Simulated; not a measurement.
**Geometry relaxation, with input and output: Eu3Ga12Cu4 (part 1 of 4)**

The run: geometry relaxation of Eu3Ga12Cu4 (defect cell, 19 atoms in the cell). Method and program: DFT PBEsol, scalar-relativistic, plane waves, PAW, spin-polarised.

The structure derives from an entry of the Crystallography Open Database. It belongs to a series of runs on one base structure; here: V_Eu, charge +0, atoms relaxed at the host's cell. Figures and captions count atoms from 1; the log counts them from 0 in places.

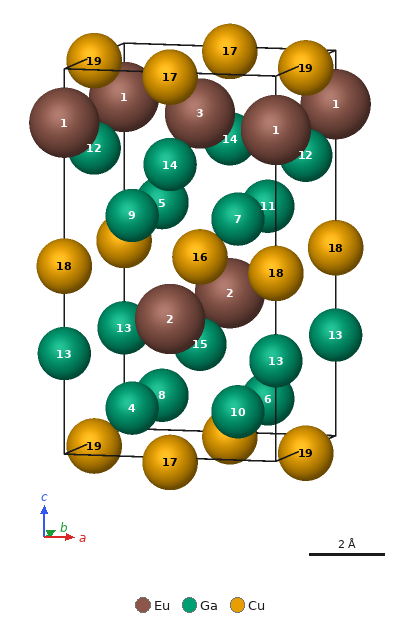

Figure 1. The structure as given in the input (spheres-only view of the cell of the calculation, seen slightly off an axis; atoms are numbered from 1 in the order of the input). An atom can appear more than once, as a periodic image.

## Key numbers

```csv
quantity,value
outcome,converged
electrons treated,283
free energy,−97272.6803 eV
Fermi energy,10.912 eV
gap on the k-point mesh,none (metallic)
net moment of the cell,20.07 μB
integrated absolute moment,20.77 μB
final volume,363.82 Å³
largest force (length of the vector) at the end,0.028 eV/Å
hardware,"8 threads of Arm Neoverse V2, 24 GiB of memory available, shared host"
wall time,55 s (CPU time 7.1 min)
peak memory,2.1 GiB
```

## Remarks

The electronic state found may not be the lowest one.

## Input file
```yaml
crystal:
  lattice:
    - [4.1765108858, 4.1765108858, 0.0]
    - [4.1765108858, -4.1765108858, 0.0]
    - [0.0, 0.0, -10.4285466939]
  atoms:
    - { symbol: Eu, position: [0.0, 0.0, 0.8602150757], spin: 7.32 }
    - { symbol: Eu, position: [0.5, 0.0, 0.3602150757], spin: 7.32 }
    - { symbol: Eu, position: [0.5, 0.5, 0.8602150757], spin: 7.32 }
    - { symbol: Ga, position: [0.25, 0.25, 0.107444465] }
    - { symbol: Ga, position: [0.25, 0.75, 0.607444465] }
    - { symbol: Ga, position: [0.75, 0.75, 0.107444465] }
    - { symbol: Ga, position: [0.75, 0.25, 0.607444465] }
    - { symbol: Ga, position: [0.25, 0.75, 0.107444465] }
    - { symbol: Ga, position: [0.25, 0.25, 0.607444465] }
    - { symbol: Ga, position: [0.75, 0.25, 0.107444465] }
    - { symbol: Ga, position: [0.75, 0.75, 0.607444465] }
    - { symbol: Ga, position: [0.0, 0.5, 0.7610899742] }
    - { symbol: Ga, position: [0.0, 0.0, 0.2610899742] }
    - { symbol: Ga, position: [0.5, 0.0, 0.7610899742] }
    - { symbol: Ga, position: [0.5, 0.5, 0.2610899742] }
    - { symbol: Cu, position: [0.5, 0.5, 0.4878060201] }
    - { symbol: Cu, position: [0.5, 0.0, 0.9878060201] }
    - { symbol: Cu, position: [0.0, 0.0, 0.4878060201] }
    - { symbol: Cu, position: [0.0, 0.5, 0.9878060201] }
basis:
  ecutwfc: 420
  xc_grid: 2
kpoints:
  mp_grid: { grid: [4, 4, 2], shift: [0.5, 0.5, 0.5] }
hamiltonian:
  xc: pbesol
scf:
  occupations: { method: gaussian, width: 0.05 }
  lower_state_search: "off"
output:
  forces: true
  stress: false
  eigenvalues: true
  populations: true
  hubbard: { sites: [{ species: Eu, l: f }] }
  write_density: true
  write_potential: true
  elf: true
  volumetric_format: npy
magnetization:
  spin_polarized: true
relax:
  adjacent_minimum: "off"
  f_tol: 0.03
  max_steps: 40
```

Launch command:
```bash
dft run input.yaml --threads 8 --pin off --max-ram 14336MiB --backend cpu --events-out ev --progress --plain --runs-dir out
```

## The program's output
```
Eu: projections on atomic orbitals take those of the free atom [Kr 4d10] 4f7 5s2 5p6 5d0 6s2, of charge +0.00 (hamiltonian.pseudopotentials.projection_atoms); the dataset's partial waves leave at most 1.0e-3 of an orbital's norm unspanned inside its sphere
Engine: dft, aarch64-unknown-linux-gnu
Pseudopotentials: kind: paw
Pseudopotential: Eu, paw, valence charge 17, recommended cutoff 420 eV (normal), Eu.paw
Pseudopotential: Ga, paw, valence charge 13, recommended cutoff 420 eV (normal), Ga.paw
Pseudopotential: Cu, paw, valence charge 19, recommended cutoff 420 eV (normal), Cu.paw
Functional definition: PBEsol
  exchange = pbesol_x
  correlation = pbesol_c
Crystal: 19 atoms, lattice volume = 363.815 Å³
Basis set: ecut = 420 eV, 7103 PW (Γ), exchange–correlation on 80×80×144 points (8 copies of the dense FFT grid, shifted against one another)
Bands: 183, of which v1, the nominal top of the filled ones, is band 142 counted from 1 (141 counted from 0)
Symmetry: 8 space group operations
Space group: P4mm (ITA 99), of the structure as read, at distance tolerance 7.1e-5 Å
Magnetic group: BNS 99.163 (UNI 823), of the structure as read, at distance tolerance 7.1e-5 Å
k-points: 3 of 32 (time reversal used)
Non-local potential: Eu, projectors of the file, l = 0: 3, l = 1: 2, l = 2: 2, l = 3: 3
Non-local potential: Ga, projectors of the file, l = 0: 2, l = 1: 2, l = 2: 3, l = 3: 1
Non-local potential: Cu, projectors of the file, l = 0: 3, l = 1: 2, l = 2: 3, l = 3: 1
PAW form: soft (Blöchl's): semilocal exchange-correlation on the pseudo side does not see the compensation charge
PAW frozen core: Eu, regenerated for the run's functional, and the local potential with it (the file was generated under x = pbe(κ = 0.804, μ = 0.2195149727645171), c = pbe(β = 0.06672455060314922))
PAW frozen core: Ga, regenerated for the run's functional, and the local potential with it (the file was generated under x = pbe(κ = 0.804, μ = 0.2195149727645171), c = pbe(β = 0.06672455060314922))
PAW frozen core: Cu, regenerated for the run's functional, and the local potential with it (the file was generated under x = pbe(κ = 0.804, μ = 0.2195149727645171), c = pbe(β = 0.06672455060314922))
PAW one-centre angular grid: Eu, 590 points (default); XC on 64 Gauss nodes
PAW one-centre angular grid: Ga, 590 points (default); XC on 64 Gauss nodes
PAW one-centre angular grid: Cu, 590 points (default); XC on 64 Gauss nodes
Initial density: superposition of atomic densities (chi_scale 0.1, normalization cell)
Starting moments: Σ|m| = 21.96 μB on 3 of 19 sites
Initial wavefunctions: pseudopotential atomic-orbital guess
Functional: x = pbesol(κ = 0.804, μ = 0.12345679012345678), c = pbesol(β = 0.046)
SCF iter   1: F=—  HF=-97278.643977 eV  |F-HF|=—  |Δ(HF+E_count)|=         —  Δρ=2.14e-1 (↑2.14e-1 ↓1.75e-1)  dr2=1.84e2  dr2_m=7.82e1  M=22.494 μB ∫|m|=23.025 μB  β_m=1.00  ethr=3.10e-3  ⟨swp⟩=6.0  Hψ=3680  notcnv=0  defer=13
preconditioner: auto → Kerker (q_TF=auto, 2.616 Å⁻¹)  [metal: Δε(μ)=0.028 eV  Ē_g=12.403 eV  σ=0.050 eV  W_gap=0.31  n_scr=108 (ndim 8)  ℏωp=30.5 eV  f_vac=0.034  D(μ)=26.62/eV (n_scr^D=296)]
spin=Collinear: Kerker preconditioning applied to the charge; magnetization (m = ρ↑ − ρ↓) channel mixes plain (no charge-response kernel on spin).
SCF iter   2: F=—  HF=-97261.983086 eV  |F-HF|=—  |Δ(HF+E_count)|=    1.67e1  Δρ=7.39e-2 (↑7.39e-2 ↓5.49e-2)  dr2=3.84e1  dr2_m=1.24e0  M=18.315 μB ∫|m|=19.169 μB  β_m=0.30  ethr=3.10e-3  ⟨swp⟩=3.3  Hψ=2859  notcnv=0  defer=148
SCF iter   3: F=—  HF=-97262.055658 eV  |F-HF|=—  |Δ(HF+E_count)|=   7.26e-2  Δρ=5.61e-2 (↑5.61e-2 ↓1.61e-2)  dr2=1.10e1  dr2_m=3.68e0  M=21.503 μB ∫|m|=21.955 μB  β_m=1.00  ethr=3.10e-3  ⟨swp⟩=3.0  Hψ=2309  notcnv=0  defer=148
SCF iter   4: F=—  HF=-97266.650271 eV  |F-HF|=—  |Δ(HF+E_count)|=    4.59e0  Δρ=3.06e-2 (↑3.06e-2 ↓9.84e-3)  dr2=7.10e0  dr2_m=6.01e-1  M=21.228 μB ∫|m|=21.643 μB  β_m=1.00  ethr=3.10e-3  ⟨swp⟩=2.5  Hψ=1754  notcnv=0  defer=152
SCF iter   5: F=—  HF=-97274.290936 eV  |F-HF|=—  |Δ(HF+E_count)|=    7.64e0  Δρ=2.14e-1 (↑2.14e-1 ↓1.20e-2)  dr2=1.90e2  dr2_m=3.83e1  M=13.672 μB ∫|m|=14.380 μB  β_m=0.30  ethr=2.51e-3  ⟨swp⟩=4.7  Hψ=2732  notcnv=0  defer=162
SCF iter   6: F=—  HF=-97272.684190 eV  |F-HF|=—  |Δ(HF+E_count)|=    1.61e0  Δρ=2.01e-1 (↑2.01e-1 ↓2.48e-2)  dr2=2.00e2  dr2_m=3.32e1  M=16.873 μB ∫|m|=17.266 μB  β_m=0.30  ethr=2.51e-3  ⟨swp⟩=4.0  Hψ=2435  notcnv=0  defer=140
SCF iter   7: F=—  HF=-97271.949807 eV  |F-HF|=—  |Δ(HF+E_count)|=   7.34e-1  Δρ=5.55e-2 (↑5.55e-2 ↓3.67e-2)  dr2=4.63e0  dr2_m=6.46e0  M=20.648 μB ∫|m|=21.240 μB  β_m=1.00  ethr=2.51e-3  ⟨swp⟩=4.0  Hψ=2418  notcnv=0  defer=148
SCF iter   8: F=—  HF=-97272.920294 eV  |F-HF|=—  |Δ(HF+E_count)|=   9.70e-1  Δρ=5.05e-2 (↑5.05e-2 ↓6.10e-3)  dr2=1.07e1  dr2_m=1.91e0  M=21.385 μB ∫|m|=21.729 μB  β_m=1.00  ethr=1.63e-3  ⟨swp⟩=4.0  Hψ=2729  notcnv=0  defer=151
SCF iter   9: F=—  HF=-97272.937372 eV  |F-HF|=—  |Δ(HF+E_count)|=   1.71e-2  Δρ=3.79e-2 (↑3.79e-2 ↓6.59e-3)  dr2=6.66e0  dr2_m=1.04e0  M=21.274 μB ∫|m|=21.597 μB  β_m=0.30  ethr=1.63e-3  ⟨swp⟩=3.5  Hψ=2369  notcnv=0  defer=150
Mixer restart at iter 9: flushing history
spin-set hold released at iteration 9 (site moments contracting): the magnetisation degrees of freedom join the quasi-Newton model from the next iteration; the mixer history was flushed
SCF iter  10: F=—  HF=-97272.591527 eV  |F-HF|=—  |Δ(HF+E_count)|=   3.46e-1  Δρ=3.57e-2 (↑3.57e-2 ↓5.62e-3)  dr2=4.21e0  dr2_m=1.26e0  M=18.854 μB ∫|m|=19.775 μB  β_m=0.24  ethr=1.63e-3  ⟨swp⟩=4.5  Hψ=2573  notcnv=0  defer=160
SCF iter  11: F=—  HF=-97272.662162 eV  |F-HF|=—  |Δ(HF+E_count)|=   7.06e-2  Δρ=2.29e-2 (↑2.29e-2 ↓3.54e-3)  dr2=2.73e0  dr2_m=3.67e-1  M=20.883 μB ∫|m|=21.364 μB  β_m=0.30  ethr=1.49e-3  ⟨swp⟩=4.2  Hψ=2002  notcnv=0  defer=154
SCF iter  12: F=—  HF=-97272.673519 eV  |F-HF|=—  |Δ(HF+E_count)|=   1.14e-2  Δρ=1.37e-2 (↑1.37e-2 ↓3.44e-3)  dr2=1.18e0  dr2_m=1.22e-1  M=20.582 μB ∫|m|=21.168 μB  β_m=0.28  ethr=9.64e-4  ⟨swp⟩=4.2  Hψ=1843  notcnv=0  defer=155
SCF iter  13: F=—  HF=-97272.692871 eV  |F-HF|=—  |Δ(HF+E_count)|=   1.94e-2  Δρ=1.85e-2 (↑1.85e-2 ↓2.08e-3)  dr2=1.36e0  dr2_m=3.12e-1  M=19.555 μB ∫|m|=20.429 μB  β_m=0.36  ethr=4.18e-4  ⟨swp⟩=4.3  Hψ=1908  notcnv=0  defer=156
SCF iter  14: F=—  HF=-97272.685164 eV  |F-HF|=—  |Δ(HF+E_count)|=   7.71e-3  Δρ=1.16e-2 (↑1.16e-2 ↓2.28e-3)  dr2=4.27e-1  dr2_m=1.25e-1  M=19.699 μB ∫|m|=20.524 μB  β_m=0.36  ethr=4.18e-4  ⟨swp⟩=4.0  Hψ=1828  notcnv=0  defer=155
SCF iter  15: F=—  HF=-97272.663367 eV  |F-HF|=—  |Δ(HF+E_count)|=   2.18e-2  Δρ=3.39e-3 (↑3.39e-3 ↓1.07e-3)  dr2=5.40e-2  dr2_m=1.21e-2  M=20.045 μB ∫|m|=20.739 μB  β_m=0.60  ethr=1.51e-4  ⟨swp⟩=3.5  Hψ=1092  notcnv=0  defer=154
SCF iter  16: F=—  HF=-97272.664809 eV  |F-HF|=—  |Δ(HF+E_count)|=   1.44e-3  Δρ=3.08e-3 (↑3.08e-3 ↓7.05e-4)  dr2=6.88e-2  dr2_m=7.63e-3  M=20.118 μB ∫|m|=20.766 μB  β_m=0.52  ethr=1.91e-5  ⟨swp⟩=3.7  Hψ=1351  notcnv=0  defer=152
SCF iter  17: F=—  HF=-97272.664202 eV  |F-HF|=—  |Δ(HF+E_count)|=   6.06e-4  Δρ=2.49e-3 (↑2.49e-3 ↓7.78e-4)  dr2=4.11e-2  dr2_m=4.88e-3  M=20.172 μB ∫|m|=20.799 μB  β_m=0.39  ethr=1.91e-5  ⟨swp⟩=2.8  Hψ=1299  notcnv=0  defer=152
SCF iter  18: F=—  HF=-97272.662906 eV  |F-HF|=—  |Δ(HF+E_count)|=   1.30e-3  Δρ=1.87e-3 (↑1.87e-3 ↓2.55e-4)  dr2=2.12e-2  dr2_m=3.13e-3  M=20.181 μB ∫|m|=20.805 μB  β_m=0.47  ethr=1.45e-5  ⟨swp⟩=3.2  Hψ=1355  notcnv=0  defer=152
SCF iter  19: F=—  HF=-97272.662927 eV  |F-HF|=—  |Δ(HF+E_count)|=   2.10e-5  Δρ=6.50e-4 (↑6.50e-4 ↓1.71e-4)  dr2=4.30e-3  dr2_m=3.28e-4  M=20.114 μB ∫|m|=20.768 μB  β_m=0.57  ethr=7.49e-6  ⟨swp⟩=2.0  Hψ=1258  notcnv=0  defer=152
SCF iter  20: F=—  HF=-97272.663504 eV  |F-HF|=—  |Δ(HF+E_count)|=   5.77e-4  Δρ=1.20e-3 (↑1.20e-3 ↓2.00e-4)  dr2=6.86e-3  dr2_m=1.15e-3  M=20.119 μB ∫|m|=20.781 μB  β_m=0.46  ethr=1.52e-6  ⟨swp⟩=4.0  Hψ=1608  notcnv=0  defer=150
SCF iter  21: F=—  HF=-97272.663361 eV  |F-HF|=—  |Δ(HF+E_count)|=   1.43e-4  Δρ=6.89e-4 (↑6.89e-4 ↓7.08e-5)  dr2=2.24e-3  dr2_m=4.09e-4  M=20.086 μB ∫|m|=20.760 μB  β_m=0.52  ethr=1.52e-6  ⟨swp⟩=1.5  Hψ=1128  notcnv=0  defer=150
SCF iter  22: F=—  HF=-97272.663359 eV  |F-HF|=—  |Δ(HF+E_count)|=   2.64e-6  Δρ=2.72e-4 (↑2.72e-4 ↓6.59e-5)  dr2=3.95e-4  dr2_m=5.78e-5  M=20.099 μB ∫|m|=20.767 μB  β_m=0.41  ethr=7.93e-7  ⟨swp⟩=3.3  Hψ=1030  notcnv=0  defer=150
SCF iter  23: F=—  HF=-97272.663369 eV  |F-HF|=—  |Δ(HF+E_count)|=   1.06e-5  Δρ=1.94e-4 (↑1.94e-4 ↓3.42e-5)  dr2=1.62e-4  dr2_m=3.26e-5  M=20.105 μB ∫|m|=20.771 μB  β_m=0.37  ethr=1.40e-7  ⟨swp⟩=2.0  Hψ=1347  notcnv=0  defer=151
SCF iter  24: F=-97272.663366 eV  HF=-97272.663374 eV  |F-HF|=8.03e-6  |Δ(HF+E_count)|=   4.98e-6  Δρ=4.26e-5 (↑4.26e-5 ↓1.55e-5)  dr2=1.96e-5  dr2_m=1.20e-6  M=20.098 μB ∫|m|=20.768 μB  ethr=7.95e-9  ⟨swp⟩=18.7  Hψ=11070  notcnv=0
SCF 1 converged in 24 iterations: F = -97272.663366 eV  dr2 = 1.96e-5
  greatest PAW one-centre occupation: 1.000 electrons in one spin orbital (limit 2), on the Cu atom at site 17 (counted from 0), in its partial waves of l = 0
relax step   1: F+E_penalty+E_count = -97272.66336630 eV  Δ(F+E_penalty+E_count) = +0.000e0 eV  max|allowed force component| = 2.001e-1 eV/Å  Δτ_max = 0.0000 Å  (24 SCF iters, dr2 threshold 2.25e-5 eV, accepted)
Initial density: handed on by an earlier stage of this run
Starting moments: Σ|m| = 21.96 μB on 3 of 19 sites; this step starts from the density that it was given
Initial wavefunctions: those handed on with the density
iter 1 solved again at ethr=9.33e-6 eV; its pass at ethr=3.10e-3 eV (dr2=2.64e-2 eV) is discarded
SCF iter   1: F=—  HF=-97272.618478 eV  |F-HF|=—  |Δ(HF+E_count)|=         —  Δρ=6.57e-3 (↑6.57e-3 ↓5.71e-3)  dr2=2.61e-2  dr2_m=1.23e-1  M=20.132 μB ∫|m|=20.776 μB  β_m=0.30  ethr=9.33e-6  ⟨swp⟩=1.2  Hψ=2669  notcnv=0  defer=160
preconditioner: auto → Resta (q_TF=auto, 2.616 Å⁻¹)  ε∞=5.9  [insulator: Δε(μ)=0.090 eV  Ē_g=13.720 eV  σ=0.050 eV  W_gap=0.59  n_scr=108 (ndim 8)  ℏωp=30.5 eV  f_vac=0.044  D(μ)=17.93/eV (n_scr^D=148)  ε∞_Penn≈5.9]
spin=Collinear: Resta preconditioning applied to the charge; magnetization (m = ρ↑ − ρ↓) channel mixes plain (no charge-response kernel on spin).
SCF iter   2: F=—  HF=-97272.643983 eV  |F-HF|=—  |Δ(HF+E_count)|=   2.55e-2  Δρ=4.81e-3 (↑4.81e-3 ↓4.14e-3)  dr2=1.20e-2  dr2_m=6.41e-2  M=20.045 μB ∫|m|=20.730 μB  β_m=0.60  ethr=9.22e-6  ⟨swp⟩=2.2  Hψ=1757  notcnv=0  defer=160
SCF iter   3: F=—  HF=-97272.700444 eV  |F-HF|=—  |Δ(HF+E_count)|=   5.65e-2  Δρ=1.04e-2 (↑1.04e-2 ↓2.00e-3)  dr2=4.38e-1  dr2_m=9.74e-2  M=20.447 μB ∫|m|=21.036 μB  β_m=0.30  ethr=4.25e-6  ⟨swp⟩=5.2  Hψ=2412  notcnv=0  defer=161  recentre
SCF iter   4: F=—  HF=-97272.669816 eV  |F-HF|=—  |Δ(HF+E_count)|=   3.06e-2  Δρ=1.96e-3 (↑1.96e-3 ↓1.42e-3)  dr2=1.05e-2  dr2_m=8.22e-3  M=20.078 μB ∫|m|=20.755 μB  β_m=0.35  ethr=4.25e-6  ⟨swp⟩=2.3  Hψ=2117  notcnv=0  defer=158
SCF iter   5: F=—  HF=-97272.675048 eV  |F-HF|=—  |Δ(HF+E_count)|=   5.23e-3  Δρ=3.83e-3 (↑3.83e-3 ↓3.09e-4)  dr2=7.96e-2  dr2_m=1.23e-2  M=20.153 μB ∫|m|=20.790 μB  β_m=0.22  ethr=3.70e-6  ⟨swp⟩=3.2  Hψ=2204  notcnv=0  defer=161  recentre
SCF iter   6: F=—  HF=-97272.672186 eV  |F-HF|=—  |Δ(HF+E_count)|=   2.86e-3  Δρ=9.12e-4 (↑9.12e-4 ↓6.42e-4)  dr2=2.34e-3  dr2_m=1.70e-3  M=20.094 μB ∫|m|=20.764 μB  β_m=0.23  ethr=3.70e-6  ⟨swp⟩=3.5  Hψ=1985  notcnv=0  defer=159
SCF iter   7: F=—  HF=-97272.672731 eV  |F-HF|=—  |Δ(HF+E_count)|=   5.45e-4  Δρ=1.78e-4 (↑1.68e-4 ↓1.78e-4)  dr2=1.04e-4  dr2_m=8.31e-5  M=20.097 μB ∫|m|=20.764 μB  β_m=0.36  ethr=8.27e-7  ⟨swp⟩=2.0  Hψ=1083  notcnv=0  defer=159
SCF iter   8: F=—  HF=-97272.672769 eV  |F-HF|=—  |Δ(HF+E_count)|=   3.79e-5  Δρ=4.18e-5 (↑4.18e-5 ↓3.39e-5)  dr2=1.06e-5  dr2_m=3.12e-6  M=20.100 μB ∫|m|=20.765 μB  β_m=0.42  ethr=3.69e-8  ⟨swp⟩=2.7  Hψ=1728  notcnv=0  defer=159
SCF iter   9: F=-97272.672769 eV  HF=-97272.672770 eV  |F-HF|=1.43e-6  |Δ(HF+E_count)|=   1.26e-6  Δρ=1.75e-5 (↑1.75e-5 ↓1.22e-5)  dr2=2.30e-6  dr2_m=1.92e-7  M=20.099 μB ∫|m|=20.765 μB  ethr=8.84e-10  ⟨swp⟩=16.5  Hψ=10322  notcnv=0
SCF 2 converged in 9 iterations: F = -97272.672769 eV  dr2 = 2.30e-6
relax step   2: F+E_penalty+E_count = -97272.67276878 eV  Δ(F+E_penalty+E_count) = -9.402e-3 eV  max|allowed force component| = 6.697e-2 eV/Å  Δτ_max = 0.0278 Å  (9 SCF iters, dr2 threshold 2.50e-6 eV, accepted)
```
